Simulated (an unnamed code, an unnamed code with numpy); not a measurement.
# ZnS (Wurtzite-2H): photoexcited carriers and the lattice, part 2 of 2

Wanted: the softening of ZnS (Wurtzite-2H) under strong photoexcitation. The cell was relaxed beforehand at this level; its volume lies 5.2 % under that of the starting entry.

unnamed code; DFT LDA, scalar-relativistic, plane waves, PAW.

So far. Step 3 (Self-consistent run, excited electrons 0 e/cell): At this level the gap is 2.19 eV on the k-mesh of the self-consistent run, which can miss the band edges. The relaxed cell has a = 3.738, c = 6.143 Å (conventional setting).

The database entry behind the starting cell differs from later determinations by our own check (about 0.4 % short), so it need not match the best structure at ambient conditions.

## Step 7: Self-consistent run, excited carriers

input.yaml

```yaml
crystal:
  lattice:
    - [3.7382397282, 0.0, 0.0]
    - [-1.8691198641, 3.23741057, 0.0]
    - [0.0, 0.0, 6.1429778178]
  atoms:
    - { symbol: Zn, position: [0.3333333333, 0.6666666667, 0.0055909577] }
    - { symbol: Zn, position: [0.6666666667, 0.3333333333, 0.5055909577] }
    - { symbol: S, position: [0.3333333333, 0.6666666667, 0.3794090423] }
    - { symbol: S, position: [0.6666666667, 0.3333333333, 0.8794090423] }
kpoints:
  mp_grid: { grid: [12, 12, 6] }
hamiltonian:
  xc: lda
scf:
  occupations: { method: fermi_dirac, width: 0.026, conduction_electrons: 0.16 }
  n_extra_bands: 10
output:
  forces: true
  stress: true
  eigenvalues: true
  populations: true
```

On the command line:

```console
> dft run input.yaml --threads 4 --pin off --max-ram 8192MiB --backend cpu --events-out ev --progress --plain --runs-dir out
```

Numbers of over 12 decimals in the logs are rounded to 6 here.

Log:

```text
[...]
Crystal: 4 atoms, lattice volume = 74.344 Å³
Basis set: ecut = 420 eV, 1449 PW (Γ)
Bands: 29, of which v1, the nominal top of the filled ones, is band 18 counted from 1 (17 counted from 0)
Symmetry: 12 space group operations
[...]
k-points: 76 of 864 (time reversal used)
[...]
k-point 2: bands = [... 14 lower, 5.5162, 5.5162, 6.0054, 6.0054, 9.5700, 9.7164, 12.3796, 12.5942, ... 7 higher]
  k-point 75: bands = [... 14 lower, 2.9094, 2.9094, 4.7766, 4.7766, 10.6727, 10.6727, 12.3931, 12.3931, ... 7 higher]
--- Löwdin populations: 4 sites ---
  site symbol       q [e]
     0     Zn     10.7451
     1     Zn     10.7451
     2      S      7.0226
     3      S      7.0226
  spilling = 0.012906 (of n_electrons = 36.000000)
[key lines of the parts left out:]
SCF converged after 9 iterations
Free energy (F): -8234.335682 eV
Fermi energy:    7.799889 (holes 5.959405, electrons 9.640373) eV
P = ⅓ Tr σ = 0.8104 GPa (8.104 kbar)
```

Elapsed: 4.2 s, on 4 threads of Arm Neoverse V2, shared host; peak memory 0.4 GiB; 16 s of CPU time.

## Step 8: Phonons, excited electrons 0.16 e/cell

Changes to input.yaml since step 7:

```diff
@@ -18,5 +18,5 @@
 output:
-  forces: true
-  stress: true
   eigenvalues: true
-  populations: true
+phonons:
+  method: fd
+  supercell: [1, 1, 1]
```

Log:

```text
[...]
Crystal: 4 atoms, lattice volume = 74.344 Å³
Basis set: ecut = 420 eV, 1449 PW (Γ)
Bands: 29, of which v1, the nominal top of the filled ones, is band 18 counted from 1 (17 counted from 0)
Symmetry: 12 space group operations
k-points: 76 of 864 (time reversal used)
[...]
k-point 2: bands = [... 14 lower, 5.5162, 5.5162, 6.0054, 6.0054, 9.5700, 9.7164, 12.3796, 12.5942, ... 7 higher]
  k-point 75: bands = [... 14 lower, 2.9094, 2.9094, 4.7766, 4.7766, 10.6727, 10.6727, 12.3931, 12.3931, ... 7 higher]
[...]
ASR residual: 5.525e-4 → 0.000e0 eV/Å²; symmetrization residual: 1.787e-4 eV/Å²
  largest component of a force at the reference: 3.5e-2 eV/Å
  ASR residual per site (eV/Å²): 4.56e-4 4.56e-4 5.52e-4 5.52e-4
[...]
[key lines of the parts left out:]
SCF converged after 11 iterations
Free energy (F): -8234.335682 eV
Fermi energy:    7.799884 (holes 5.959401, electrons 9.640366) eV
```

Elapsed: 33 s, on 4 threads; peak memory 0.7 GiB.

## Step 9: Self-consistent run, excited carriers

input.yaml, the sections that differ from step 8:

```yaml
scf:
  occupations: { method: fermi_dirac, width: 0.026, conduction_electrons: 0.4 }
  n_extra_bands: 10
output:
  forces: true
  stress: true
  eigenvalues: true
  populations: true
# crystal, kpoints, hamiltonian: as in step 8
# phonons: removed
```

Log:

```text
[...]
Crystal: 4 atoms, lattice volume = 74.344 Å³
Basis set: ecut = 420 eV, 1449 PW (Γ)
Bands: 29, of which v1, the nominal top of the filled ones, is band 18 counted from 1 (17 counted from 0)
Symmetry: 12 space group operations
[...]
k-points: 76 of 864 (time reversal used)
[...]
k-point 2: bands = [... 14 lower, 5.4337, 5.4337, 5.9182, 5.9182, 9.5358, 9.6688, 12.3429, 12.5661, ... 7 higher]
  k-point 75: bands = [... 14 lower, 2.8534, 2.8534, 4.7022, 4.7022, 10.6414, 10.6414, 12.3596, 12.3596, ... 7 higher]
--- Löwdin populations: 4 sites ---
  site symbol       q [e]
     0     Zn     10.7696
     1     Zn     10.7696
     2      S      6.9555
     3      S      6.9555
  spilling = 0.015275 (of n_electrons = 36.000000)
[key lines of the parts left out:]
SCF converged after 9 iterations
Free energy (F): -8233.395589 eV
Fermi energy:    7.697674 (holes 5.642582, electrons 9.752765) eV
P = ⅓ Tr σ = 1.6102 GPa (16.102 kbar)
```

Run time: 4.2 s. Hardware: 4 threads; peak memory 0.4 GiB; 16 s of CPU time.

## Step 10: Phonons, excited electrons 0.4 e/cell

Changes to input.yaml since step 9:

```diff
@@ -18,5 +18,5 @@
 output:
-  forces: true
-  stress: true
   eigenvalues: true
-  populations: true
+phonons:
+  method: fd
+  supercell: [1, 1, 1]
```

Log:

```text
[...]
Crystal: 4 atoms, lattice volume = 74.344 Å³
Basis set: ecut = 420 eV, 1449 PW (Γ)
Bands: 29, of which v1, the nominal top of the filled ones, is band 18 counted from 1 (17 counted from 0)
Symmetry: 12 space group operations
k-points: 76 of 864 (time reversal used)
[...]
k-point 2: bands = [... 14 lower, 5.4337, 5.4337, 5.9182, 5.9182, 9.5358, 9.6688, 12.3430, 12.5661, ... 7 higher]
  k-point 75: bands = [... 14 lower, 2.8534, 2.8534, 4.7022, 4.7022, 10.6414, 10.6414, 12.3596, 12.3596, ... 7 higher]
[...]
ASR residual: 7.142e-4 → 0.000e0 eV/Å²; symmetrization residual: 2.194e-4 eV/Å²
  largest component of a force at the reference: 5.4e-2 eV/Å
  ASR residual per site (eV/Å²): 2.65e-4 2.65e-4 7.14e-4 7.14e-4
[...]
[key lines of the parts left out:]
SCF converged after 11 iterations
Free energy (F): -8233.395589 eV
Fermi energy:    7.697664 (holes 5.642572, electrons 9.752757) eV
```

It took 34 s on 4 threads; peak memory 0.69 GiB.

## Step 11: The series

This step: DFT LDA, scalar-relativistic, plane waves, PAW (unnamed code with numpy post-processing).

At the cell of the ground state; adiabatic phonons, no LO-TO term. Series, by row:

```
x electrons a cell held in the conduction bands (e/cell)  carriers (cm^-3)  pressure change (GPa)  gap between the band sets (eV)  Fermi level - valence top (eV)  largest force component (eV/Å)  highest Γ mode (cm⁻¹)  lowest optical Γ mode (cm⁻¹)  lowest mode off Γ (cm⁻¹)
                                                       0                 0                      0                           2.192                               -                         2.00e-4                  348.9                          70.6                         -
                                                    0.04           5.38e20                  0.366                           2.199                               -                          0.0066                  345.8                          69.8                         -
                                                    0.16           2.15e21                  0.812                           2.224                               -                          0.0353                  327.5                          64.8                         -
                                                     0.4           5.38e21                  1.612                           2.271                               -                          0.0536                  295.5                          59.7                         -
```

The frequency by x electrons a cell held in the conduction bands:

```
x electrons a cell held in the conduction bands (e/cell)  highest Γ mode (cm⁻¹)  lowest optical Γ mode (cm⁻¹)
                                                   0.000                    349                          70.6
                                                   0.040                    346                          69.8
                                                   0.160                    328                          64.8
                                                   0.400                    296                          59.7
```

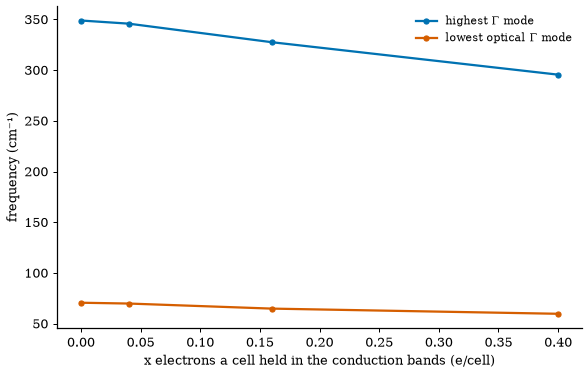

Frequency against x electrons a cell held in the conduction bands.

## Step 12: Summary of results

| Item | Value |
| --- | --- |
| x electrons a cell held in the conduction bands (e/cell), first and last | 0 and 0.4 |
| carriers (cm^-3), first and last | 0 and 5.38e21 |
| pressure change (GPa), first and last | 0 and 1.612 |
| gap between the band sets (eV), first and last | 2.192 and 2.271 |
| largest force component (eV/Å), first and last | 2.00e-4 and 0.0536 |
| highest Γ mode (cm⁻¹), first and last | 348.9 and 295.5 |
| lowest optical Γ mode (cm⁻¹), first and last | 70.6 and 59.7 |

**Reading.** With 0.4 excited electrons a cell the highest zone-centre frequency falls by 15.3 %. The highest zone-centre frequency goes from 349 to 296 cm⁻¹ at the last point. At the last point the carriers raise the mean pressure on the clamped cell by 1.6 GPa. Frequencies are ranked by size, not followed by pattern, so where modes cross a single mode can soften far more than these figures show. In the members of the series only the zone centre was solved for the phonons. The ions stay at their ground-state places. The gap column is the Kohn–Sham value and leaves out the change in screened exchange among the carriers. Electrons and holes keep separate Fermi levels, as after a light pulse and before recombination.

[Launcher and loader lines and one remark on files are left out of these logs.]

[Logs are printed without paths, hosts, clocks, repeated set-up lines and the standing remarks that a program may print on its own settings, such as how far it seeks lower states.]

[Hosts, paths, dates, database ids (printed as entryN), source tags and the programs' standing remarks are cut or masked in the printed files.]
